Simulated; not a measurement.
## Eu$_{6}$H$_{9}$Cl$_{2}$: geometry relaxation (part 1 of 2)

The run: geometry relaxation of Eu$_{6}$H$_{9}$Cl$_{2}$ (defect cell, 17 atoms in the cell). Method and program: DFT, PBE, plane waves, PAW, Ueff = 6 eV on Eu f, spin-polarised.

The structure derives from a Materials Project entry. Figures and captions count atoms from 1; the log counts them from 0 in places.

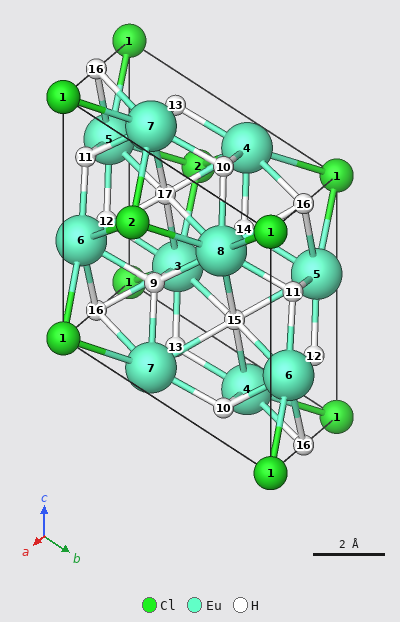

The starting structure (ball-and-stick view of the cell of the calculation, seen slightly off an axis; atoms are numbered from 1 in the order of the input). An atom can appear more than once, as a periodic image.

**The input**
```yaml
crystal:
  lattice:
    - [0.0, 0.0, -6.9065907391]
    - [6.1216934592, -3.5343613666, 0.0]
    - [-6.1216934592, -3.5343613666, 0.0]
  atoms:
    - { symbol: Cl, position: [1.0, 0.0, 1.0] }
    - { symbol: Cl, position: [1.0, 0.3333333333, 0.6666666667] }
    - { symbol: Eu, position: [0.3024725698, 0.3299148266, 0.3206317008], spin: 7.34 }
    - { symbol: Eu, position: [0.3098181385, 0.6664712114, 1.0004545119], spin: 7.34 }
    - { symbol: Eu, position: [0.3035695322, 3.96971e-05, 0.6631225289], spin: 7.34 }
    - { symbol: Eu, position: [0.7012686851, -0.0086573396, 0.3311776401], spin: 7.34 }
    - { symbol: Eu, position: [0.6992656965, 0.3271611271, -0.008391366], spin: 7.34 }
    - { symbol: Eu, position: [0.697739416, 0.665740793, 0.6639833428], spin: 7.34 }
    - { symbol: H, position: [0.6551862135, 0.3297809768, 0.334297802] }
    - { symbol: H, position: [0.6583135264, 0.6640942636, 1.0028966751] }
    - { symbol: H, position: [0.6529162625, -0.0027460565, 0.6692458181] }
    - { symbol: H, position: [0.3491387913, 0.0018106942, 0.3365018098] }
    - { symbol: H, position: [0.3502142814, 0.3343010211, 0.0008218488] }
    - { symbol: H, position: [0.344466257, 0.6637525334, 0.6699508804] }
    - { symbol: H, position: [0.5, 0.6666666667, 0.3333333333] }
    - { symbol: H, position: [0.5, 0.0, 1.0] }
    - { symbol: H, position: [0.5, 0.3333333333, 0.6666666667] }
  host:
    lattice:
      - [4.0811289728, 0.0, 0.0]
      - [-2.0405644864, 3.5343613666, 0.0]
      - [0.0, 0.0, 6.9065907391]
    atoms:
      - { symbol: Cl, position: [0.0, 0.0, 0.0] }
      - { symbol: Eu, position: [0.6666666667, 0.3333333333, 0.6998243268] }
      - { symbol: Eu, position: [0.3333333333, 0.6666666667, 0.3001756732] }
      - { symbol: H, position: [0.6666666667, 0.3333333333, 0.3477881613] }
      - { symbol: H, position: [0.3333333333, 0.6666666667, 0.6522118387] }
      - { symbol: H, position: [0.0, 0.0, 0.5] }
basis:
  ecutwfc: "250 eV"
  xc_grid: 2
kpoints:
  mp_grid: { grid: [2, 2, 2], shift: [0.0, 0.0, 0.0] }
hamiltonian:
  xc: pbe
  hubbard: { sites: [{ species: Eu, l: f, u_eff: 6.0 }] }
scf:
  occupations: { method: gaussian, width: 0.02 }
  lower_state_search: "off"
output:
  forces: true
  eigenvalues: true
magnetization:
  spin_polarized: true
relax:
  adjacent_minimum: "off"
  f_tol: 0.03
  max_steps: 40
```

Run on 8 threads of Arm Neoverse V1, 24 GiB of memory available, shared host.

Run as:
```bash
dft run input.yaml --threads 8 --pin off --max-ram 14336MiB --backend cpu --events-out ev --progress --plain --runs-dir out
```

**Output**
```
Warning: basis.ecutwfc = 250 eV is below the records' recommended 420 eV, and the density's cutoff is lower with it unless basis.ecutrho_ratio is high enough to keep the records' density cutoff: compare with a run at a higher cutoff
The last accepted step is kept in [file] (removed where the run ends without a failure and the disk answers)
Cl: projections on atomic orbitals take those of the free atom [Ne] 3s2 3p5, of charge +0.00 (hamiltonian.pseudopotentials.projection_atoms); the dataset's partial waves leave at most 2.1e-7 of an orbital's norm unspanned inside its sphere
Eu: projections on atomic orbitals take those of the free atom [Kr 4d10] 4f7 5s2 5p6 5d0 6s2, of charge +0.00 (hamiltonian.pseudopotentials.projection_atoms); the dataset's partial waves leave at most 1.0e-3 of an orbital's norm unspanned inside its sphere
H: projections on atomic orbitals take those of the free atom 1s1, of charge +0.00 (hamiltonian.pseudopotentials.projection_atoms); the dataset's partial waves leave at most 1.2e-11 of an orbital's norm unspanned inside its sphere
Engine: dft, aarch64-unknown-linux-gnu
Pseudopotentials: kind: paw
Pseudopotential: Cl, paw, valence charge 7, recommended cutoff 420 eV (normal), Cl.paw
Pseudopotential: Eu, paw, valence charge 17, recommended cutoff 420 eV (normal), Eu.paw
Pseudopotential: H, paw, valence charge 1, recommended cutoff 420 eV (normal), H.paw
Functional definition: PBE
  parameter kappa = 0.804
  parameter beta = 0.06672455060314922
  exchange = pbe_x(kappa = kappa, mu = beta*pi^2/3)
  correlation = pbe_c(beta = beta)
Crystal: 17 atoms, lattice volume = 298.866 Å³
Basis set: ecut = 250 eV, 2663 PW (Γ), exchange–correlation on 72×80×80 points (8 copies of the dense FFT grid, shifted against one another)
Bands: 102, of which v1, the nominal top of the filled ones, is band 63 counted from 1 (62 counted from 0)
Symmetry: 1 space group operations
Space group: P1 (ITA 1), of the structure as read, at distance tolerance 6.7e-5 Å
Magnetic group: BNS 1.1 (UNI 1), of the structure as read, at distance tolerance 6.7e-5 Å
k-points: 8
Non-local potential: Cl, projectors of the file, l = 0: 2, l = 1: 2, l = 2: 2
Non-local potential: Eu, projectors of the file, l = 0: 3, l = 1: 2, l = 2: 2, l = 3: 3
Non-local potential: H, projectors of the file, l = 0: 2, l = 1: 1
PAW form: soft (Blöchl's): semilocal exchange-correlation on the pseudo side does not see the compensation charge
PAW one-centre angular grid: Cl, 110 points (default); XC on 64 Gauss nodes
PAW one-centre angular grid: Eu, 590 points (default); XC on 64 Gauss nodes
PAW one-centre angular grid: H, 110 points (default); XC on 64 Gauss nodes
Initial density: superposition of atomic densities (chi_scale 0.1, normalization cell, long waves kept (reshape's long-wave potential 0.73 eV rms))
Starting moments: Σ|m| = 44.04 μB on 6 of 17 sites
Initial wavefunctions: pseudopotential atomic-orbital guess
Functional: x = pbe(κ = 0.804, μ = 0.2195149727645171), c = pbe(β = 0.06672455060314922)
SCF iter   1: F=—  HF=-54904.618395 eV  |F-HF|=—  |Δ(HF+E_count)|=         —  Δρ=2.90e-1 (↑2.90e-1 ↓2.11e-1)  dr2=5.44e1  dr2_m=1.69e2  M=43.000 μB ∫|m|=44.536 μB  β_m=1.00  ethr=3.10e-3  ⟨swp⟩=6.9  Hψ=6814  notcnv=0  defer=7
preconditioner: auto → Resta (q_TF=auto, 2.359 Å⁻¹)  ε∞=4.0  [insulator: Δε(μ)=0.029 eV  Ē_g=13.174 eV  σ=0.020 eV  W_gap=0.69  n_scr=70 (ndim 8)  ℏωp=22.8 eV  f_vac=0.001  D(μ)=4.25/eV (n_scr^D=20)  ε∞_Penn≈4.0]
spin=Collinear: Resta preconditioning applied to the charge; magnetization (m = ρ↑ − ρ↓) channel mixes plain (no charge-response kernel on spin).
SCF iter   2: F=—  HF=-54862.471838 eV  |F-HF|=—  |Δ(HF+E_count)|=    4.21e1  Δρ=6.22e-2 (↑6.22e-2 ↓2.65e-2)  dr2=1.87e1  dr2_m=3.84e0  M=42.730 μB ∫|m|=43.632 μB  β_m=1.00  ethr=3.10e-3  ⟨swp⟩=3.8  Hψ=4374  notcnv=0  defer=201
preconditioner: auto → Kerker (q_TF=auto, 2.359 Å⁻¹)  [metal: Δε(μ)=0.007 eV  Ē_g=13.418 eV  σ=0.020 eV  W_gap=0.20  n_scr=70 (ndim 8)  ℏωp=22.8 eV  f_vac=0.001  D(μ)=9.44/eV (n_scr^D=70)]
spin=Collinear: Kerker preconditioning applied to the charge; magnetization (m = ρ↑ − ρ↓) channel mixes plain (no charge-response kernel on spin).
SCF iter   3: F=—  HF=-54872.173233 eV  |F-HF|=—  |Δ(HF+E_count)|=    9.70e0  Δρ=1.38e-2 (↑1.38e-2 ↓8.94e-3)  dr2=2.41e0  dr2_m=6.75e-2  M=42.750 μB ∫|m|=43.402 μB  β_m=1.00  ethr=3.10e-3  ⟨swp⟩=7.1  Hψ=5757  notcnv=0  defer=193
SCF iter   4: F=—  HF=-54887.597523 eV  |F-HF|=—  |Δ(HF+E_count)|=    1.54e1  Δρ=8.60e-3 (↑8.60e-3 ↓6.01e-3)  dr2=4.89e-1  dr2_m=3.86e-2  M=42.750 μB ∫|m|=43.379 μB  β_m=0.30  ethr=1.93e-3  ⟨swp⟩=6.9  Hψ=5248  notcnv=0  defer=219
SCF iter   5: F=—  HF=-54897.652795 eV  |F-HF|=—  |Δ(HF+E_count)|=    1.01e1  Δρ=5.58e-3 (↑3.02e-3 ↓5.58e-3)  dr2=1.18e-1  dr2_m=2.80e-2  M=42.750 μB ∫|m|=43.364 μB  β_m=0.30  ethr=3.91e-4  ⟨swp⟩=4.0  Hψ=3756  notcnv=0  defer=227
Mixer restart at iter 5: flushing history
spin-set hold released at iteration 5 (site moments contracting): the magnetisation degrees of freedom join the quasi-Newton model from the next iteration; the mixer history was flushed
SCF iter   6: F=—  HF=-54901.395949 eV  |F-HF|=—  |Δ(HF+E_count)|=    3.74e0  Δρ=5.44e-3 (↑3.62e-3 ↓5.44e-3)  dr2=7.01e-2  dr2_m=4.42e-2  M=42.750 μB ∫|m|=43.351 μB  β_m=0.61  ethr=9.48e-5  ⟨swp⟩=5.9  Hψ=4157  notcnv=0  defer=242
SCF iter   7: F=—  HF=-54905.467337 eV  |F-HF|=—  |Δ(HF+E_count)|=    4.07e0  Δρ=2.00e-3 (↑1.76e-3 ↓2.00e-3)  dr2=1.87e-2  dr2_m=8.62e-3  M=42.823 μB ∫|m|=43.380 μB  β_m=0.71  ethr=5.60e-5  ⟨swp⟩=6.2  Hψ=4545  notcnv=0  defer=250
SCF iter   8: F=—  HF=-54905.487198 eV  |F-HF|=—  |Δ(HF+E_count)|=   1.99e-2  Δρ=1.08e-3 (↑1.08e-3 ↓6.09e-4)  dr2=1.08e-2  dr2_m=1.46e-3  M=42.847 μB ∫|m|=43.392 μB  β_m=0.82  ethr=1.50e-5  ⟨swp⟩=4.3  Hψ=3567  notcnv=0  defer=239
SCF iter   9: F=—  HF=-54905.487330 eV  |F-HF|=—  |Δ(HF+E_count)|=   1.33e-4  Δρ=4.60e-4 (↑4.60e-4 ↓2.52e-4)  dr2=5.14e-3  dr2_m=1.04e-4  M=42.853 μB ∫|m|=43.397 μB  β_m=0.88  ethr=8.62e-6  ⟨swp⟩=4.2  Hψ=3002  notcnv=0  defer=219
SCF iter  10: F=—  HF=-54905.486849 eV  |F-HF|=—  |Δ(HF+E_count)|=   4.81e-4  Δρ=2.34e-4 (↑2.34e-4 ↓2.21e-4)  dr2=1.45e-3  dr2_m=4.91e-5  M=42.812 μB ∫|m|=43.373 μB  β_m=0.94  ethr=4.11e-6  ⟨swp⟩=3.5  Hψ=2522  notcnv=0  defer=215
SCF iter  11: F=—  HF=-54905.486962 eV  |F-HF|=—  |Δ(HF+E_count)|=   1.13e-4  Δρ=1.22e-4 (↑1.16e-4 ↓1.22e-4)  dr2=2.69e-4  dr2_m=2.06e-5  M=42.765 μB ∫|m|=43.349 μB  β_m=0.97  ethr=1.16e-6  ⟨swp⟩=3.0  Hψ=2599  notcnv=0  defer=211
SCF iter  12: F=—  HF=-54905.487080 eV  |F-HF|=—  |Δ(HF+E_count)|=   1.17e-4  Δρ=5.78e-5 (↑5.78e-5 ↓3.61e-5)  dr2=8.13e-5  dr2_m=1.79e-6  M=42.752 μB ∫|m|=43.344 μB  β_m=0.98  ethr=2.15e-7  ⟨swp⟩=3.4  Hψ=2752  notcnv=0  defer=209
SCF iter  13: F=—  HF=-54905.487075 eV  |F-HF|=—  |Δ(HF+E_count)|=   4.48e-6  Δρ=7.06e-5 (↑7.06e-5 ↓1.66e-5)  dr2=3.52e-5  dr2_m=3.10e-6  M=42.752 μB ∫|m|=43.345 μB  β_m=0.82  ethr=6.51e-8  ⟨swp⟩=3.5  Hψ=2936  notcnv=0  defer=211
SCF iter  14: F=-54905.487061 eV  HF=-54905.487062 eV  |F-HF|=8.39e-7  |Δ(HF+E_count)|=   1.30e-5  Δρ=1.48e-5 (↑1.48e-5 ↓1.19e-5)  dr2=3.33e-6  dr2_m=1.49e-7  M=42.752 μB ∫|m|=43.345 μB  ethr=1.80e-8  ⟨swp⟩=20.9  Hψ=12393  notcnv=0
SCF 1 converged in 14 iterations: F = -54905.487061 eV  dr2 = 3.33e-6
  greatest PAW one-centre occupation: 1.007 electrons in one spin orbital (limit 2), on the Eu atom at site 3 (counted from 0), in its partial waves of l = 0
relax step   1: F+E_penalty+E_count = -54905.48706123 eV  Δ(F+E_penalty+E_count) = +0.000e0 eV  max|allowed force component| = 4.755e-1 eV/Å  Δτ_max = 0.0000 Å  (14 SCF iters, dr2 threshold 2.25e-5 eV, accepted)
Initial density: handed on by an earlier stage of this run
Starting moments: Σ|m| = 44.04 μB on 6 of 17 sites; this step starts from the density that it was given
Initial wavefunctions: those handed on with the density
iter 1 solved again at ethr=2.93e-3 eV; its pass at ethr=3.10e-3 eV (dr2=3.66e0 eV) is discarded
SCF iter   1: F=—  HF=-54884.741997 eV  |F-HF|=—  |Δ(HF+E_count)|=         —  Δρ=1.29e-1 (↑1.29e-1 ↓9.22e-2)  dr2=3.69e0  dr2_m=3.32e1  M=42.748 μB ∫|m|=43.380 μB  β_m=0.30  ethr=2.93e-3  ⟨swp⟩=1.0  Hψ=8060  notcnv=0  defer=185
preconditioner: auto → Resta (q_TF=auto, 2.359 Å⁻¹)  ε∞=3.7  [insulator: Δε(μ)=0.028 eV  Ē_g=13.846 eV  σ=0.020 eV  W_gap=0.68  n_scr=70 (ndim 8)  ℏωp=22.8 eV  f_vac=0.000  D(μ)=4.64/eV (n_scr^D=20)  ε∞_Penn≈3.7]
spin=Collinear: Resta preconditioning applied to the charge; magnetization (m = ρ↑ − ρ↓) channel mixes plain (no charge-response kernel on spin).
SCF iter   2: F=—  HF=-54894.488749 eV  |F-HF|=—  |Δ(HF+E_count)|=    9.75e0  Δρ=9.07e-2 (↑9.07e-2 ↓6.74e-2)  dr2=1.10e0  dr2_m=1.70e1  M=42.750 μB ∫|m|=43.380 μB  β_m=0.65  ethr=2.93e-3  ⟨swp⟩=2.8  Hψ=3009  notcnv=0  defer=185
SCF iter   3: F=—  HF=-54905.287711 eV  |F-HF|=—  |Δ(HF+E_count)|=    1.08e1  Δρ=6.19e-3 (↑6.19e-3 ↓5.11e-3)  dr2=8.10e-2  dr2_m=6.40e-2  M=42.750 μB ∫|m|=43.359 μB  β_m=0.65  ethr=8.78e-4  ⟨swp⟩=5.4  Hψ=4465  notcnv=0  defer=202
SCF iter   4: F=—  HF=-54905.283167 eV  |F-HF|=—  |Δ(HF+E_count)|=   4.54e-3  Δρ=2.08e-3 (↑2.08e-3 ↓1.64e-3)  dr2=1.28e-2  dr2_m=5.77e-3  M=42.750 μB ∫|m|=43.381 μB  β_m=0.60  ethr=6.48e-5  ⟨swp⟩=6.6  Hψ=4719  notcnv=0  defer=216
SCF iter   5: F=—  HF=-54905.278243 eV  |F-HF|=—  |Δ(HF+E_count)|=   4.92e-3  Δρ=5.29e-4 (↑3.28e-4 ↓5.29e-4)  dr2=5.34e-4  dr2_m=3.24e-4  M=42.750 μB ∫|m|=43.378 μB  β_m=0.78  ethr=1.02e-5  ⟨swp⟩=4.5  Hψ=3462  notcnv=0  defer=207
SCF iter   6: F=—  HF=-54905.278393 eV  |F-HF|=—  |Δ(HF+E_count)|=   1.50e-4  Δρ=6.96e-5 (↑5.70e-5 ↓6.96e-5)  dr2=2.64e-5  dr2_m=5.46e-6  M=42.750 μB ∫|m|=43.379 μB  β_m=0.84  ethr=4.27e-7  ⟨swp⟩=2.6  Hψ=3030  notcnv=0  defer=209
SCF iter   7: F=-54905.278413 eV  HF=-54905.278413 eV  |F-HF|=2.31e-7  |Δ(HF+E_count)|=   2.02e-5  Δρ=2.59e-5 (↑2.59e-5 ↓1.35e-5)  dr2=4.50e-6  dr2_m=4.26e-7  M=42.750 μB ∫|m|=43.380 μB  ethr=1.13e-8  ⟨swp⟩=17.1  Hψ=10545  notcnv=0
SCF 2 converged in 7 iterations: F = -54905.278413 eV  dr2 = 4.50e-6
  greatest PAW one-centre occupation: 1.007 electrons in one spin orbital (limit 2), on the Eu atom at site 2 (counted from 0), in its partial waves of l = 0
relax step   2: F+E_penalty+E_count = -54905.27841261 eV  Δ(F+E_penalty+E_count) = +2.086e-1 eV  max|allowed force component| = 8.123e-1 eV/Å  Δτ_max = 0.1968 Å  (7 SCF iters, dr2 threshold 1.41e-5 eV, rejected (line search))
iter 1 solved again at ethr=1.27e-3 eV; its pass at ethr=3.10e-3 eV (dr2=1.59e0 eV) is discarded
SCF iter   1: F=—  HF=-54896.487365 eV  |F-HF|=—  |Δ(HF+E_count)|=         —  Δρ=8.71e-2 (↑8.71e-2 ↓6.24e-2)  dr2=1.59e0  dr2_m=1.52e1  M=42.780 μB ∫|m|=43.354 μB  β_m=0.30  ethr=1.27e-3  ⟨swp⟩=1.3  Hψ=7090  notcnv=0  defer=187
preconditioner: auto → Kerker (q_TF=auto, 2.359 Å⁻¹)  [metal: Δε(μ)=0.016 eV  Ē_g=13.895 eV  σ=0.020 eV  W_gap=0.42  n_scr=70 (ndim 8)  ℏωp=22.8 eV  f_vac=0.010  D(μ)=8.61/eV (n_scr^D=70)]
spin=Collinear: Kerker preconditioning applied to the charge; magnetization (m = ρ↑ − ρ↓) channel mixes plain (no charge-response kernel on spin).
SCF iter   2: F=—  HF=-54900.840879 eV  |F-HF|=—  |Δ(HF+E_count)|=    4.35e0  Δρ=6.17e-2 (↑6.17e-2 ↓4.54e-2)  dr2=6.75e-1  dr2_m=7.82e0  M=42.764 μB ∫|m|=43.349 μB  β_m=0.65  ethr=1.27e-3  ⟨swp⟩=2.8  Hψ=2977  notcnv=0  defer=187
SCF iter   3: F=—  HF=-54905.562300 eV  |F-HF|=—  |Δ(HF+E_count)|=    4.72e0  Δρ=1.98e-3 (↑1.98e-3 ↓1.97e-3)  dr2=1.53e-2  dr2_m=5.45e-3  M=42.750 μB ∫|m|=43.343 μB  β_m=0.76  ethr=5.40e-4  ⟨swp⟩=4.8  Hψ=3756  notcnv=0  defer=200
SCF iter   4: F=—  HF=-54905.566628 eV  |F-HF|=—  |Δ(HF+E_count)|=   4.33e-3  Δρ=1.39e-3 (↑1.39e-3 ↓6.68e-4)  dr2=5.70e-3  dr2_m=1.65e-3  M=42.750 μB ∫|m|=43.351 μB  β_m=0.65  ethr=1.22e-5  ⟨swp⟩=4.9  Hψ=3905  notcnv=0  defer=202
SCF iter   5: F=—  HF=-54905.563827 eV  |F-HF|=—  |Δ(HF+E_count)|=   2.80e-3  Δρ=2.73e-4 (↑1.56e-4 ↓2.73e-4)  dr2=5.52e-4  dr2_m=5.43e-5  M=42.750 μB ∫|m|=43.348 μB  β_m=0.75  ethr=4.56e-6  ⟨swp⟩=3.9  Hψ=3210  notcnv=0  defer=202
SCF iter   6: F=—  HF=-54905.563853 eV  |F-HF|=—  |Δ(HF+E_count)|=   2.52e-5  Δρ=6.81e-5 (↑6.07e-5 ↓6.81e-5)  dr2=2.15e-4  dr2_m=6.99e-7  M=42.750 μB ∫|m|=43.348 μB  β_m=0.88  ethr=4.42e-7  ⟨swp⟩=2.2  Hψ=2414  notcnv=0  defer=202
SCF iter   7: F=—  HF=-54905.563830 eV  |F-HF|=—  |Δ(HF+E_count)|=   2.25e-5  Δρ=3.30e-5 (↑3.30e-5 ↓2.40e-5)  dr2=2.74e-5  dr2_m=4.04e-7  M=42.750 μB ∫|m|=43.348 μB  β_m=0.94  ethr=1.72e-7  ⟨swp⟩=2.1  Hψ=2186  notcnv=0  defer=202
SCF iter   8: F=—  HF=-54905.563826 eV  |F-HF|=—  |Δ(HF+E_count)|=   3.75e-6  Δρ=1.83e-5 (↑1.83e-5 ↓9.89e-6)  dr2=4.91e-6  dr2_m=1.87e-7  M=42.750 μB ∫|m|=43.349 μB  β_m=0.91  ethr=2.19e-8  ⟨swp⟩=2.1  Hψ=2200  notcnv=0  defer=202
SCF iter   9: F=—  HF=-54905.563826 eV  |F-HF|=—  |Δ(HF+E_count)|=   2.14e-7  Δρ=1.41e-5 (↑1.41e-5 ↓5.80e-6)  dr2=1.76e-6  dr2_m=1.17e-7  M=42.750 μB ∫|m|=43.349 μB  β_m=0.81  ethr=3.92e-9  ⟨swp⟩=2.2  Hψ=2451  notcnv=0  defer=202
SCF iter  10: F=—  HF=-54905.563826 eV  |F-HF|=—  |Δ(HF+E_count)|=   1.41e-7  Δρ=3.79e-6 (↑3.79e-6 ↓3.19e-6)  dr2=4.50e-7  dr2_m=5.70e-9  M=42.750 μB ∫|m|=43.349 μB  β_m=0.90  ethr=1.41e-9  ⟨swp⟩=2.5  Hψ=2180  notcnv=0  defer=202
SCF iter  11: F=-54905.563826 eV  HF=-54905.563826 eV  |F-HF|=5.81e-9  |Δ(HF+E_count)|=   7.71e-8  Δρ=1.25e-6 (↑1.25e-6 ↓1.17e-6)  dr2=4.56e-8  dr2_m=7.49e-10  M=42.750 μB ∫|m|=43.349 μB  ethr=8.00e-11  ⟨swp⟩=15.5  Hψ=10002  notcnv=0
SCF 3 converged in 11 iterations: F = -54905.563826 eV  dr2 = 4.56e-8
  greatest PAW one-centre occupation: 1.007 electrons in one spin orbital (limit 2), on the Eu atom at site 5 (counted from 0), in its partial waves of l = 0
relax step   3: F+E_penalty+E_count = -54905.56382614 eV  Δ(F+E_penalty+E_count) = -7.676e-2 eV  max|allowed force component| = 3.056e-2 eV/Å  Δτ_max = 0.0808 Å  (11 SCF iters, accepted)
SCF iter   1: F=—  HF=-54905.548760 eV  |F-HF|=—  |Δ(HF+E_count)|=         —  Δρ=3.98e-3 (↑3.98e-3 ↓2.85e-3)  dr2=4.11e-3  dr2_m=3.16e-2  M=42.750 μB ∫|m|=43.348 μB  β_m=0.30  ethr=7.29e-5  ⟨swp⟩=2.8  Hψ=2997  notcnv=0  defer=202
preconditioner: auto → Resta (q_TF=auto, 2.359 Å⁻¹)  ε∞=3.7  [insulator: Δε(μ)=0.249 eV  Ē_g=13.897 eV  σ=0.020 eV  W_gap=0.66  n_scr=70 (ndim 8)  ℏωp=22.8 eV  f_vac=0.004  D(μ)=9.64/eV (n_scr^D=70)  ε∞_Penn≈3.7]
spin=Collinear: Resta preconditioning applied to the charge; magnetization (m = ρ↑ − ρ↓) channel mixes plain (no charge-response kernel on spin).
SCF iter   2: F=—  HF=-54905.556012 eV  |F-HF|=—  |Δ(HF+E_count)|=   7.25e-3  Δρ=2.75e-3 (↑2.75e-3 ↓2.07e-3)  dr2=1.29e-3  dr2_m=1.58e-2  M=42.750 μB ∫|m|=43.348 μB  β_m=0.64  ethr=3.29e-6  ⟨swp⟩=2.2  Hψ=2594  notcnv=0  defer=202
SCF iter   3: F=—  HF=-54905.564395 eV  |F-HF|=—  |Δ(HF+E_count)|=   8.38e-3  Δρ=1.89e-4 (↑1.87e-4 ↓1.89e-4)  dr2=8.65e-6  dr2_m=9.50e-5  M=42.750 μB ∫|m|=43.349 μB  β_m=0.67  ethr=1.03e-6  ⟨swp⟩=2.0  Hψ=2536  notcnv=0  defer=202
SCF iter   4: F=—  HF=-54905.564447 eV  |F-HF|=—  |Δ(HF+E_count)|=   5.24e-5  Δρ=2.05e-5 (↑1.99e-5 ↓2.05e-5)  dr2=1.21e-6  dr2_m=7.54e-7  M=42.750 μB ∫|m|=43.349 μB  β_m=0.83  ethr=6.92e-9  ⟨swp⟩=2.1  Hψ=2444  notcnv=0  defer=202
SCF iter   5: F=—  HF=-54905.564448 eV  |F-HF|=—  |Δ(HF+E_count)|=   9.08e-7  Δρ=9.88e-6 (↑9.88e-6 ↓2.63e-6)  dr2=3.42e-7  dr2_m=5.94e-8  M=42.750 μB ∫|m|=43.349 μB  β_m=0.69  ethr=9.71e-10  ⟨swp⟩=2.0  Hψ=2429  notcnv=0  defer=202
SCF iter   6: F=-54905.564448 eV  HF=-54905.564448 eV  |F-HF|=1.88e-8  |Δ(HF+E_count)|=   1.20e-7  Δρ=1.91e-6 (↑1.91e-6 ↓1.77e-6)  dr2=4.96e-8  dr2_m=1.39e-9  M=42.750 μB ∫|m|=43.349 μB  ethr=8.00e-11  ⟨swp⟩=12.2  Hψ=7838  notcnv=0
SCF 4 converged in 6 iterations: F = -54905.564448 eV  dr2 = 4.96e-8
  greatest PAW one-centre occupation: 1.007 electrons in one spin orbital (limit 2), on the Eu atom at site 6 (counted from 0), in its partial waves of l = 0
relax step   4: F+E_penalty+E_count = -54905.56444785 eV  Δ(F+E_penalty+E_count) = -6.217e-4 eV  max|allowed force component| = 5.326e-3 eV/Å  Δτ_max = 0.0092 Å  (6 SCF iters, accepted)
```

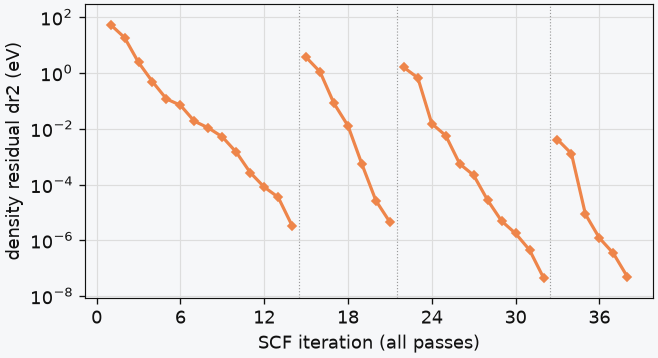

Convergence of the self-consistent field: density residual dr2 against the SCF iteration. The dotted lines part the SCF passes of the relaxation: geometry steps, rejected trials and re-solves on a re-selected basis. The passes take 14, 7, 11 and 6 iterations.

Time and hardware: the run behind this (17 atoms in its input) took 15 s of wall time on 8 threads of Arm Neoverse V1. The machine was shared, so the time is rough. The program was a development build.
